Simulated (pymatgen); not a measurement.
# Which form of SrC₂?

SrC₂ is shown here in two structures: tetragonal I4/mmm with a = 4.114 Å and c = 6.766 Å, and monoclinic C2/c with a = 7.045 Å, b = 4.468 Å, c = 7.684 Å and β = 107.2°. Both X-ray powder patterns were calculated from the crystal structure from 2° to 20° for Ag Kα radiation (0.5609 Å) (kinematic theory, neutral, spherical atoms, the atoms at rest). Lines under 1 % of the strongest are left out.

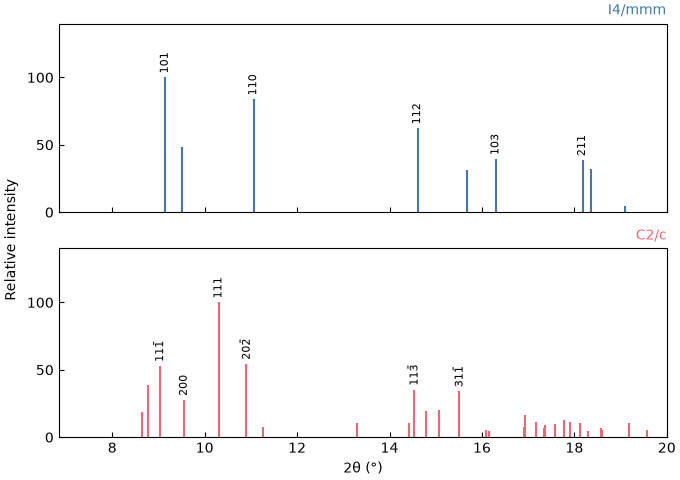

A line at 10.31° (100 %) points to C2/c: I4/mmm has none within 0.6° of it. The I4/mmm form takes 19.1 Å³ an atom, the C2/c form 19.3 Å³. The simulation doesn't tell which of the two is stable.

Run times and hardware (pymatgen, X-ray powder pattern, SrC2): 2 runs, 1.4 to 1.5 s each, on 1 thread of Arm Neoverse V1, shared host.
